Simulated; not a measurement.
# Co3Ru2: a trial structure relaxed, part 2 of 3

Aim: relax a trial structure of Co3Ru2 and see where it ends.

DFT PBE, scalar-relativistic, plane waves, PAW.

## Step 3: Coarse relaxation

Contents of input.yaml:

```yaml
crystal:
  lattice:
    - [3.30376188, 0.0, 0.0]
    - [-1.65188094, 2.86114172, 0.0]
    - [0.0, 0.0, 12.29913552]
  atoms:
    - { symbol: Co, position: [0.33333333, 0.66666667, 0.05], spin: 3.0 }
    - { symbol: Co, position: [0.33333333, 0.66666667, 0.25], spin: 3.0 }
    - { symbol: Co, position: [0.33333333, 0.66666667, 0.85], spin: 3.0 }
    - { symbol: Co, position: [0.66666667, 0.33333333, 0.15], spin: 3.0 }
    - { symbol: Co, position: [0.66666667, 0.33333333, 0.75], spin: 3.0 }
    - { symbol: Co, position: [0.66666667, 0.33333333, 0.95], spin: 3.0 }
    - { symbol: Ru, position: [0.33333333, 0.66666667, 0.45] }
    - { symbol: Ru, position: [0.33333333, 0.66666667, 0.65] }
    - { symbol: Ru, position: [0.66666667, 0.33333333, 0.35] }
    - { symbol: Ru, position: [0.66666667, 0.33333333, 0.55] }
basis:
  ecutwfc: 420
kpoints:
  mp_grid: { grid: [6, 6, 2] }
hamiltonian:
  xc: pbe
scf:
  occupations: { method: gaussian, width: 0.1 }
  lower_state_search: "off"
output:
  forces: true
  stress: true
  eigenvalues: true
  populations: true
magnetization:
  spin_polarized: true
relax:
  adjacent_minimum: "off"
  f_tol: 0.04
  max_steps: 70
  cell: { stress_tol: 0.4 }
```

Launch:

```bash
$ dft run input.yaml --threads 4 --pin off --max-ram 8192MiB --backend cpu --events-out ev --progress --plain --runs-dir out
```

Standard output:

```text
Warning: RAYON_NUM_THREADS=4 ignored (pool sized by the plan → 4); use --threads N
Engine: dft, aarch64-unknown-linux-gnu
Pseudopotentials: kind: paw
Pseudopotential: Co, paw, valence charge 17, recommended cutoff 420 eV (normal), Co.paw
Pseudopotential: Ru, paw, valence charge 16, recommended cutoff 420 eV (normal), Ru.paw
Functional definition: PBE
  parameter kappa = 0.804
  parameter beta = 0.06672455060314922
  exchange = pbe_x(kappa = kappa, mu = beta*pi^2/3)
  correlation = pbe_c(beta = beta)
Crystal: 10 atoms, lattice volume = 116.258 Å³
Basis set: ecut = 420 eV, 2333 PW (Γ), exchange–correlation on 48×48×180 points (8 copies of the dense FFT grid, shifted against one another)
Bands: 111, of which v1, the nominal top of the filled ones, is band 83 counted from 1 (82 counted from 0)
Symmetry: 12 space group operations
Space group: P-3m1 (ITA 164), of the structure as read, at distance tolerance 4.9e-5 Å
Magnetic group: BNS 164.85 (UNI 1315), of the structure as read, at distance tolerance 4.9e-5 Å
k-points: 14 of 72
Non-local potential: Co, projectors of the file, l = 0: 3, l = 1: 2, l = 2: 3, l = 3: 1
Non-local potential: Ru, projectors of the file, l = 0: 3, l = 1: 2, l = 2: 2, l = 3: 1
PAW form: soft (Blöchl's): semilocal exchange-correlation on the pseudo side does not see the compensation charge
PAW one-centre angular grid: Co, 590 points (default); XC on 64 Gauss nodes
PAW one-centre angular grid: Ru, 590 points (default); XC on 64 Gauss nodes
Initial density: superposition of atomic densities (chi_scale 0.1, normalization cell)
Starting moments: Σ|m| = 18 μB on 6 of 10 sites
Initial wavefunctions: pseudopotential atomic-orbital guess
Functional: x = pbe(κ = 0.804, μ = 0.2195149727645171), c = pbe(β = 0.06672455060314922)
SCF iter   1: F=—  HF=-54264.252214 eV  |F-HF|=—  |Δ(HF+E_count)|=         —  Δρ=2.58e-1 (↑1.08e-1 ↓2.58e-1)  dr2=2.76e2  dr2_m=2.84e1  M=6.981 μB ∫|m|=7.913 μB  β_m=0.30  ethr=3.10e-3  ⟨swp⟩=5.4  Hψ=10479  notcnv=0  defer=112
preconditioner: auto → Kerker (q_TF=auto, 2.895 Å⁻¹)  [metal: Δε(μ)=0.015 eV  Ē_g=9.590 eV  σ=0.100 eV  W_gap=0.09  n_scr=52 (ndim 8)  ℏωp=31.9 eV  f_vac=0.000  D(μ)=11.84/eV (n_scr^D=148)]
spin=Collinear: Kerker preconditioning applied to the charge; magnetization (m = ρ↑ − ρ↓) channel mixes plain (no charge-response kernel on spin).
SCF iter   2: F=—  HF=-54259.223170 eV  |F-HF|=—  |Δ(HF+E_count)|=    5.03e0  Δρ=1.55e-1 (↑1.55e-1 ↓5.03e-2)  dr2=1.22e1  dr2_m=8.94e0  M=10.678 μB ∫|m|=12.028 μB  β_m=0.30  ethr=3.10e-3  ⟨swp⟩=2.9  Hψ=6455  notcnv=0  defer=415
SCF iter   3: F=—  HF=-54257.870105 eV  |F-HF|=—  |Δ(HF+E_count)|=    1.35e0  Δρ=1.18e-1 (↑1.10e-1 ↓1.18e-1)  dr2=9.72e0  dr2_m=1.29e1  M=9.746 μB ∫|m|=11.202 μB  β_m=0.30  ethr=3.10e-3  ⟨swp⟩=2.2  Hψ=4883  notcnv=0  defer=404
SCF iter   4: F=—  HF=-54257.735157 eV  |F-HF|=—  |Δ(HF+E_count)|=   1.35e-1  Δρ=1.19e-1 (↑1.10e-1 ↓1.19e-1)  dr2=1.14e1  dr2_m=1.20e1  M=9.850 μB ∫|m|=11.629 μB  β_m=0.30  ethr=3.10e-3  ⟨swp⟩=2.0  Hψ=3956  notcnv=0  defer=404
SCF iter   5: F=—  HF=-54257.446526 eV  |F-HF|=—  |Δ(HF+E_count)|=   2.89e-1  Δρ=1.01e-1 (↑1.01e-1 ↓9.68e-2)  dr2=6.01e-1  dr2_m=1.04e1  M=10.175 μB ∫|m|=12.071 μB  β_m=0.30  ethr=3.10e-3  ⟨swp⟩=2.0  Hψ=3920  notcnv=0  defer=412
SCF iter   6: F=—  HF=-54258.150280 eV  |F-HF|=—  |Δ(HF+E_count)|=   7.04e-1  Δρ=8.61e-2 (↑8.07e-2 ↓8.61e-2)  dr2=6.53e-1  dr2_m=7.33e0  M=9.479 μB ∫|m|=11.424 μB  β_m=0.30  ethr=3.62e-4  ⟨swp⟩=2.2  Hψ=3682  notcnv=0  defer=412
Mixer restart at iter 6: flushing history
spin-set hold released at iteration 6 (the charge has settled, or the pull on large starting moments outlasts its swing): the magnetisation degrees of freedom join the quasi-Newton model from the next iteration; the mixer history was flushed
SCF iter   7: F=—  HF=-54258.633612 eV  |F-HF|=—  |Δ(HF+E_count)|=   4.83e-1  Δρ=7.28e-2 (↑6.65e-2 ↓7.28e-2)  dr2=7.17e-1  dr2_m=5.04e0  M=8.953 μB ∫|m|=10.913 μB  β_m=0.65  ethr=3.62e-4  ⟨swp⟩=2.0  Hψ=3529  notcnv=0  defer=412
SCF iter   8: F=—  HF=-54261.413391 eV  |F-HF|=—  |Δ(HF+E_count)|=    2.78e0  Δρ=1.61e-1 (↑7.70e-2 ↓1.61e-1)  dr2=3.95e1  dr2_m=5.04e0  M=7.315 μB ∫|m|=9.236 μB  β_m=0.13  ethr=3.62e-4  ⟨swp⟩=2.8  Hψ=6373  notcnv=0  defer=419  recentre
SCF iter   9: F=—  HF=-54259.043460 eV  |F-HF|=—  |Δ(HF+E_count)|=    2.37e0  Δρ=5.70e-2 (↑4.97e-2 ↓5.70e-2)  dr2=4.69e-1  dr2_m=2.98e0  M=8.359 μB ∫|m|=10.251 μB  β_m=0.34  ethr=3.62e-4  ⟨swp⟩=2.9  Hψ=5936  notcnv=0  defer=418
SCF iter  10: F=—  HF=-54259.690666 eV  |F-HF|=—  |Δ(HF+E_count)|=   6.47e-1  Δρ=2.08e-2 (↑2.08e-2 ↓7.34e-3)  dr2=4.58e-1  dr2_m=1.49e-1  M=5.767 μB ∫|m|=7.556 μB  β_m=0.40  ethr=2.82e-4  ⟨swp⟩=2.0  Hψ=4431  notcnv=0  defer=417
SCF iter  11: F=—  HF=-54259.710932 eV  |F-HF|=—  |Δ(HF+E_count)|=   2.03e-2  Δρ=1.19e-2 (↑6.89e-3 ↓1.19e-2)  dr2=1.37e-1  dr2_m=8.44e-2  M=5.466 μB ∫|m|=7.059 μB  β_m=0.66  ethr=2.76e-4  ⟨swp⟩=2.0  Hψ=3418  notcnv=0  defer=417
SCF iter  12: F=—  HF=-54259.745068 eV  |F-HF|=—  |Δ(HF+E_count)|=   3.41e-2  Δρ=1.11e-2 (↑6.82e-3 ↓1.11e-2)  dr2=5.16e-1  dr2_m=3.91e-2  M=5.163 μB ∫|m|=6.547 μB  β_m=0.83  ethr=8.25e-5  ⟨swp⟩=1.5  Hψ=3530  notcnv=0  defer=417
SCF iter  13: F=—  HF=-54259.745744 eV  |F-HF|=—  |Δ(HF+E_count)|=   6.76e-4  Δρ=1.04e-2 (↑4.17e-3 ↓1.04e-2)  dr2=2.38e-1  dr2_m=2.67e-2  M=4.908 μB ∫|m|=6.043 μB  β_m=0.85  ethr=8.25e-5  ⟨swp⟩=1.7  Hψ=3706  notcnv=0  defer=417
SCF iter  14: F=—  HF=-54259.748126 eV  |F-HF|=—  |Δ(HF+E_count)|=   2.38e-3  Δρ=7.75e-3 (↑5.50e-3 ↓7.75e-3)  dr2=1.40e-1  dr2_m=1.66e-2  M=5.102 μB ∫|m|=6.208 μB  β_m=0.93  ethr=8.25e-5  ⟨swp⟩=1.8  Hψ=3370  notcnv=0  defer=417
SCF iter  15: F=—  HF=-54259.746734 eV  |F-HF|=—  |Δ(HF+E_count)|=   1.39e-3  Δρ=4.55e-3 (↑4.55e-3 ↓4.55e-3)  dr2=8.31e-2  dr2_m=8.09e-3  M=5.145 μB ∫|m|=6.257 μB  β_m=0.96  ethr=8.25e-5  ⟨swp⟩=1.0  Hψ=2720  notcnv=0  defer=417
SCF iter  16: F=—  HF=-54259.745676 eV  |F-HF|=—  |Δ(HF+E_count)|=   1.06e-3  Δρ=2.16e-3 (↑2.16e-3 ↓1.05e-3)  dr2=1.23e-2  dr2_m=1.11e-3  M=5.196 μB ∫|m|=6.347 μB  β_m=0.98  ethr=5.01e-5  ⟨swp⟩=1.0  Hψ=2687  notcnv=0  defer=417
SCF iter  17: F=—  HF=-54259.747072 eV  |F-HF|=—  |Δ(HF+E_count)|=   1.40e-3  Δρ=4.26e-3 (↑1.69e-3 ↓4.26e-3)  dr2=5.77e-2  dr2_m=1.85e-3  M=5.225 μB ∫|m|=6.414 μB  β_m=0.76  ethr=7.43e-6  ⟨swp⟩=2.0  Hψ=3546  notcnv=0  defer=417  recentre
SCF iter  18: F=—  HF=-54259.745684 eV  |F-HF|=—  |Δ(HF+E_count)|=   1.39e-3  Δρ=1.13e-3 (↑1.11e-3 ↓1.13e-3)  dr2=6.56e-3  dr2_m=9.63e-5  M=5.221 μB ∫|m|=6.410 μB  β_m=0.73  ethr=7.43e-6  ⟨swp⟩=1.9  Hψ=2981  notcnv=0  defer=417
SCF iter  19: F=—  HF=-54259.745546 eV  |F-HF|=—  |Δ(HF+E_count)|=   1.37e-4  Δρ=6.33e-4 (↑4.77e-4 ↓6.33e-4)  dr2=1.21e-3  dr2_m=1.01e-4  M=5.232 μB ∫|m|=6.426 μB  β_m=0.64  ethr=3.95e-6  ⟨swp⟩=1.2  Hψ=2712  notcnv=0  defer=417
SCF iter  20: F=—  HF=-54259.745610 eV  |F-HF|=—  |Δ(HF+E_count)|=   6.33e-5  Δρ=1.31e-3 (↑3.27e-4 ↓1.31e-3)  dr2=2.82e-3  dr2_m=2.73e-4  M=5.236 μB ∫|m|=6.436 μB  β_m=0.50  ethr=7.28e-7  ⟨swp⟩=2.0  Hψ=3155  notcnv=0  defer=417  recentre
SCF iter  21: F=—  HF=-54259.745545 eV  |F-HF|=—  |Δ(HF+E_count)|=   6.49e-5  Δρ=5.94e-4 (↑3.75e-4 ↓5.94e-4)  dr2=1.09e-3  dr2_m=5.96e-5  M=5.236 μB ∫|m|=6.433 μB  β_m=0.30  ethr=7.28e-7  ⟨swp⟩=1.9  Hψ=2988  notcnv=0  defer=417
SCF iter  22: F=—  HF=-54259.745520 eV  |F-HF|=—  |Δ(HF+E_count)|=   2.52e-5  Δρ=1.33e-4 (↑1.33e-4 ↓1.27e-4)  dr2=5.43e-5  dr2_m=5.83e-6  M=5.240 μB ∫|m|=6.442 μB  β_m=0.43  ethr=6.57e-7  ⟨swp⟩=1.0  Hψ=2720  notcnv=0  defer=417
SCF iter  23: F=—  HF=-54259.745440 eV  |F-HF|=—  |Δ(HF+E_count)|=   7.94e-5  Δρ=1.01e-4 (↑3.57e-5 ↓1.01e-4)  dr2=1.58e-5  dr2_m=2.87e-6  M=5.242 μB ∫|m|=6.446 μB  β_m=0.57  ethr=3.27e-8  ⟨swp⟩=1.4  Hψ=2807  notcnv=0  defer=417
SCF iter  24: F=—  HF=-54259.745440 eV  |F-HF|=—  |Δ(HF+E_count)|=   5.05e-8  Δρ=5.58e-5 (↑1.47e-5 ↓5.58e-5)  dr2=5.83e-6  dr2_m=5.41e-7  M=5.243 μB ∫|m|=6.448 μB  β_m=0.63  ethr=9.54e-9  ⟨swp⟩=1.3  Hψ=2754  notcnv=0  defer=417
SCF iter  25: F=—  HF=-54259.745440 eV  |F-HF|=—  |Δ(HF+E_count)|=   8.13e-8  Δρ=1.63e-5 (↑7.55e-6 ↓1.63e-5)  dr2=7.96e-7  dr2_m=2.88e-8  M=5.243 μB ∫|m|=6.449 μB  β_m=0.64  ethr=3.51e-9  ⟨swp⟩=1.0  Hψ=2688  notcnv=0  defer=417
SCF iter  26: F=—  HF=-54259.745440 eV  |F-HF|=—  |Δ(HF+E_count)|=   1.83e-8  Δρ=6.13e-6 (↑5.01e-6 ↓6.13e-6)  dr2=1.61e-7  dr2_m=7.09e-9  M=5.243 μB ∫|m|=6.449 μB  β_m=0.82  ethr=4.80e-10  ⟨swp⟩=1.3  Hψ=2793  notcnv=0  defer=417
SCF iter  27: F=-54259.745440 eV  HF=-54259.745440 eV  |F-HF|=5.37e-8  |Δ(HF+E_count)|=   1.31e-9  Δρ=4.12e-6 (↑2.14e-6 ↓4.12e-6)  dr2=5.50e-8  dr2_m=3.69e-9  M=5.243 μB ∫|m|=6.449 μB  ethr=6.02e-11  ⟨swp⟩=10.6  Hψ=12725  notcnv=0
SCF 1 converged in 27 iterations: F = -54259.745440 eV  dr2 = 5.50e-8
relax step   1: F+E_penalty+E_count = -54259.74543996 eV  Δ(F+E_penalty+E_count) = +0.000e0 eV  max|allowed force component| = 4.347e0 eV/Å  Δτ_max = 0.0000 Å  P = +69.012 GPa  Ω = 116.258 Å³  (27 SCF iters, dr2 threshold 1.00e-7 eV, accepted)
[... from here on, the SCF cycles and remarks between the steps are left out ...]
relax step   2: F+E_penalty+E_count = -54264.60128674 eV  Δ(F+E_penalty+E_count) = -4.856e0 eV  max|allowed force component| = 6.334e-1 eV/Å  Δτ_max = 0.1114 Å  P = +18.667 GPa  Ω = 131.626 Å³  energy of the carried Pulay correction = -1.390e-2 eV  (20 SCF iters, dr2 threshold 1.00e-6 eV, accepted)
relax step   3: F+E_penalty+E_count = -54265.26655147 eV  Δ(F+E_penalty+E_count) = -6.653e-1 eV  max|allowed force component| = 4.051e-1 eV/Å  Δτ_max = 0.0174 Å  P = +5.256 GPa  Ω = 139.222 Å³  energy of the carried Pulay correction = -2.015e-2 eV  (22 SCF iters, dr2 threshold 1.00e-6 eV, accepted)
relax step   4: F+E_penalty+E_count = -54265.36028897 eV  Δ(F+E_penalty+E_count) = -9.374e-2 eV  max|allowed force component| = 2.908e-1 eV/Å  Δτ_max = 0.0451 Å  P = -1.343 GPa  Ω = 143.798 Å³  energy of the carried Pulay correction = -2.375e-2 eV  (19 SCF iters, dr2 threshold 1.00e-6 eV, accepted)
relax step   5: F+E_penalty+E_count = -54265.37282886 eV  Δ(F+E_penalty+E_count) = -1.254e-2 eV  max|allowed force component| = 7.309e-2 eV/Å  Δτ_max = 0.0232 Å  P = +0.485 GPa  Ω = 142.574 Å³  energy of the carried Pulay correction = -2.280e-2 eV  (17 SCF iters, dr2 threshold 1.00e-6 eV, accepted)
relax step   6: F+E_penalty+E_count = -54265.37437250 eV  Δ(F+E_penalty+E_count) = -1.544e-3 eV  max|allowed force component| = 1.936e-2 eV/Å  Δτ_max = 0.0068 Å  P = -0.112 GPa  Ω = 142.975 Å³  energy of the carried Pulay correction = -2.311e-2 eV  (17 SCF iters, dr2 threshold 1.00e-6 eV, accepted)
relax step   7: F+E_penalty+E_count = -54265.52573356 eV  Δ(F+E_penalty+E_count) = -1.514e-1 eV  max|allowed force component| = 1.738e-2 eV/Å  Δτ_max = 0.0000 Å  P = +2.244 GPa  Ω = 142.975 Å³  stress off target by 2.87e0 GPa  SCF on the basis re-selected at this cell (its energy is not comparable with the rows above)  (17 SCF iters)
relax step   8: F+E_penalty+E_count = -54265.54668122 eV  Δ(F+E_penalty+E_count) = -2.095e-2 eV  max|allowed force component| = 2.861e-2 eV/Å  Δτ_max = 0.0071 Å  P = +0.167 GPa  Ω = 145.063 Å³  energy of the carried Pulay correction = -1.549e-3 eV  (16 SCF iters, dr2 threshold 1.00e-6 eV, accepted)
relax step   9: F+E_penalty+E_count = -54265.54815444 eV  Δ(F+E_penalty+E_count) = -1.473e-3 eV  max|allowed force component| = 2.872e-2 eV/Å  Δτ_max = 0.0000 Å  P = +0.150 GPa  Ω = 145.063 Å³  stress off target by 2.23e-1 GPa  SCF on the basis re-selected at this cell (its energy is not comparable with the rows above)  (10 SCF iters)
basis re-selected at this cell: Δ(F+E_penalty+E_count) = -1.473e-3 eV, ΔP = -0.017 GPa vs the last step (what re-selecting the basis moved, of the pressure what is left beyond the Pulay correction that the steps carried, after the strain that the cell walked since its last selection, with what the two solves' SCF thresholds leave and, on support functions, any second-order correction that the steps lacked; it is no measure of the basis error at this ecutwfc). This SCF's stress stands 2.23e-1 GPa from its target on what of the cell is left free (relax.cell.stress_tol is 4.00e-1 GPa) and its largest allowed force component is 2.87e-2 eV/Å (relax.f_tol is 4.00e-2 eV/Å): within both
SCF converged after 10 iterations
Magnetization: 8.3685 μB (87.1842 up, 78.8158 down)
Absolute magnetization: 10.5183 μB (∫|ρ↑−ρ↓|, with the PAW one-centre terms)
Spin contamination: 0.6767 ħ² per cell (⟨S²⟩ above its minimum at these occupations)
Per-site moments (μB) at R_I (Å): [(1.7725845428041138, 0.9838559265898372), (1.1951187837165833, 0.9838559265898372), (1.6384527251615373, 0.9953484116120911), (1.6384527251615357, 0.9953484116120914), (1.195118783716583, 0.9838559265898372), (1.7725845428041136, 0.9838559265898372), (-0.22952014139148388, 1.012100181640668), (0.015089826694921612, 1.012100181640668), (0.015089826694921048, 1.012100181640668), (-0.22952014139148408, 1.012100181640668)]
Free energy (F): -54265.548154 eV
Harris-Foulkes:  -54265.548154 eV  (|F-HF|=1.32e-9)
Internal energy: -54265.480964 eV  (E = F + TS)
E sigma→0 (E₀):  -54265.514559 eV
Entropy (-TS):   -0.067190 eV (-6.719 meV/atom)
Fermi energy:    16.453638 eV
--- Per-component energies (eV) ---
  E_band       = -2344.572728
  E_kinetic    = 4779.198487
  E_local      = -27479.997394  (includes V_loc(G=0)·N_el)
  E_nonlocal   = 4106.880292
  E_hartree    = 11130.555493
  E_xc         = -1709.322784
  E_vxc        = -2178.428905  (∫ρ·V_xc dr)
  E_paw        = -22941.805106  (= ΣΔE_a)
  E_vpaw       = -3833.335595  (= ΣTr[D̂ρ^β])
  E_aug_tail   = -0.000245  (compensation charges beyond the density's cutoff)
  E_ewald      = -22150.989706
  E_smearing   = -0.067190  (= −TS)
  E_closure    = 0.000000  (closes the sum)
  Σ components = -54265.548154   (vs F -54265.548154, Δ=0.00e0)
--- Forces (eV/Å), atoms counted from 1 ---
  atom   1  Co     0.00000000     0.00000000    -0.01434706
  atom   2  Co     0.00000000     0.00000000     0.00916354
  atom   3  Co     0.00000000     0.00000000     0.02568905
  atom   4  Co    -0.00000000    -0.00000000    -0.02568905
  atom   5  Co     0.00000000    -0.00000000    -0.00916354
  atom   6  Co    -0.00000000    -0.00000000     0.01434706
  atom   7  Ru    -0.00000000     0.00000000    -0.00345270
  atom   8  Ru     0.00000000     0.00000000    -0.02872027
  atom   9  Ru    -0.00000000    -0.00000000     0.02872027
  atom  10  Ru     0.00000000    -0.00000000     0.00345270
  max |Σ_I F_I| component: 1.85e-17 eV/Å
--- Stress (GPa, compression-positive) ---
        0.223317      -0.000000       0.000000
       -0.000000       0.223317       0.000000
        0.000000      -0.000000       0.003794
  P = ⅓ Tr σ = 0.1501 GPa (1.501 kbar)
--- Band table (eV; the first three rows and the last of 28) ---
  k-point 0 ↑: bands = ["-79.6607", "-79.6223", "-79.5570", "-79.5530", "-79.2236", "-79.2236", "-56.5835", "-56.4983", "-56.3087", "-56.2464", "-43.0045", "-43.0045", "-42.9219", "-42.9219", "-42.8753", "-42.8748", "-42.8290", "-42.8290", "-42.8179", "-42.8179", "-42.7701", "-42.7213", "-42.5030", "-42.5030", "-42.5030", "-42.5030", "-42.4671", "-42.4606", "-26.7818", "-26.7818", "-26.6740", "-26.6173", "-26.6096", "-26.6096", "-26.4526", "-26.1947", "-26.1947", "-26.0770", "-26.0416", "-26.0416", "8.9909", "10.1066", "10.2420", "10.8884", "11.5487", "11.5487", "11.6036", "11.6036", "12.1752", "12.3692", "12.3996", "12.3996", "12.4076", "12.4076", "12.6018", "12.7583", "12.7583", "12.7649", "12.7649", "12.7725", "13.2814", "13.2814", "13.3417", "13.3417", "13.5403", "13.6299", "13.6299", "13.7001", "14.1099", "14.1099", "14.1433", "14.5054", "14.5054", "14.8715", "15.0743", "15.0743", "15.1725", "15.1725", "15.4721", "15.6144", "15.6144", "15.6399", "15.6399", "15.8183", "15.8183", "16.5670", "16.5670", "17.2264", "17.2998", "17.2998", "17.6853", "18.1637", "18.1637", "18.4369", "18.4369", "21.5696", "21.6515", "24.4957", "24.4957", "26.2629", "26.2629", "26.9222", "27.1110", "27.5364", "27.5364", "27.8516", "28.0179", "28.0179", "28.1396", "28.4160", "28.4569"]
[... 3 lines left out ...]
--- Relaxed structure (7 steps of the walk, 7 accepted, 2 SCFs on fresh bases) ---
  F+E_penalty+E_count = -54265.54815444 eV   max|allowed force component| = 2.872e-2 eV/Å   (the final SCF, on the basis selected at the relaxed cell)
  cell:  # Å, volume = 145.0627 Å³
    - [3.642680215087309, 1.738255966483163e-34, 5.4621610216859466e-17]
    - [-1.8213401075436546, 3.154653604128573, -2.7310805108429733e-17]
    - [2.0334352484385948e-16, 2.527781972291907e-33, 12.623595271734127]
  atoms:
    - { symbol: Co, position: [0.33333333333333326, 0.6666666666666665, 0.04900097899048129] }
    - { symbol: Co, position: [0.33333333333333326, 0.6666666666666665, 0.2379412313702439] }
    - { symbol: Co, position: [0.33333333333333326, 0.6666666666666665, 0.8572897935174016] }
    - { symbol: Co, position: [0.6666666666666665, 0.33333333333333326, 0.14271020648259838] }
    - { symbol: Co, position: [0.6666666666666666, 0.33333333333333326, 0.762058768629756] }
    - { symbol: Co, position: [0.6666666666666666, 0.33333333333333326, 0.9509990210095186] }
    - { symbol: Ru, position: [0.33333333333333326, 0.6666666666666665, 0.44148654775357454] }
    - { symbol: Ru, position: [0.33333333333333326, 0.6666666666666665, 0.6586214816004325] }
    - { symbol: Ru, position: [0.6666666666666665, 0.33333333333333326, 0.3413785183995674] }
    - { symbol: Ru, position: [0.6666666666666666, 0.33333333333333326, 0.5585134522464255] }
--- Löwdin populations: 10 sites ---
  site symbol       q [e]    m [muB]
     0     Co     16.7832     1.7807
     1     Co     16.7275     1.1993
     2     Co     16.7562     1.6441
     3     Co     16.7562     1.6441
     4     Co     16.7275     1.1993
     5     Co     16.7832     1.7807
     6     Ru     15.9448    -0.2905
     7     Ru     16.0518    -0.0016
     8     Ru     16.0518    -0.0016
     9     Ru     15.9448    -0.2905
  spilling = 0.008873 (of n_electrons = 166.000000)
```

Wall time 1.8 min (4 threads of Arm Neoverse V1, shared host); peak memory 0.86 GiB.

Step by step:

| step | E - E(step 1) (eV/cell) | largest force component (eV/Å) | pressure (GPa) | volume (Å³) |
| --- | --- | --- | --- | --- |
| 1 | 0.0000 | 4.3466 | 69.01 | 116.26 |
| 2 | -4.8558 | 0.6334 | 18.67 | 131.63 |
| 3 | -5.5211 | 0.4051 | 5.26 | 139.22 |
| 4 | -5.6148 | 0.2908 | -1.34 | 143.80 |
| 5 | -5.6274 | 0.0731 | 0.48 | 142.57 |
| 6 | -5.6289 | 0.0194 | -0.11 | 142.98 |
| 7 | -5.7803 | 0.0174 | 2.24 | 142.98 |
| 8 | -5.8012 | 0.0286 | 0.17 | 145.06 |
| 9 | -5.8027 | 0.0287 | 0.15 | 145.06 |

Step 1 is the start. Steps 7, 9 each repeat the geometry before them on a plane-wave basis chosen anew, so the energy can jump there without any move.

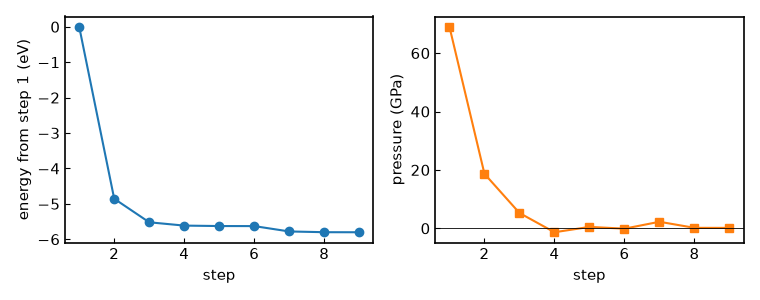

Energy and pressure along the relaxation.

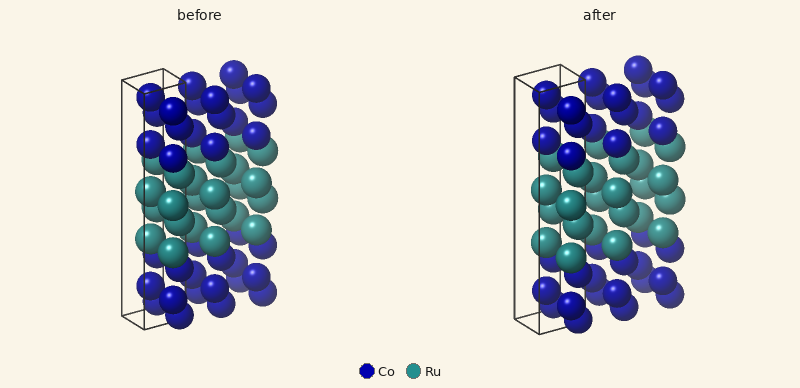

The structure before (left) and after (right) the relaxation, drawn at the same scale.

|  | before | after | change |
| --- | --- | --- | --- |
| a (Å) | 3.304 | 3.643 | +10.3 % |
| b (Å) | 3.304 | 3.643 | +10.3 % |
| c (Å) | 12.299 | 12.624 | +2.6 % |
| volume (Å³/atom) | 11.63 | 14.51 | +24.8 % |
| shortest distance (Å) | 2.270 | 2.385 | +5.1 % |
| space group (0.01 Å) | P-3m1 | P-3m1 | same |

Forces and stress were held to the start's 12 operations: a distortion of lower symmetry was not tested.

Per atom:

```csv
atom,moment in the atom's sphere (μB),Löwdin electrons
Co1,1.77,16.78
Co2,1.20,16.73
Co3,1.64,16.76
Co4,1.64,16.76
Co5,1.20,16.73
Co6,1.77,16.78
Ru7,-0.23,15.94
Ru8,0.02,16.05
Ru9,0.02,16.05
Ru10,-0.23,15.94
```

The Löwdin counts miss 1.47 of the 166 electrons, which the atomic orbitals do not span, so they are no charges.

(Continued in part 3 of 3.)
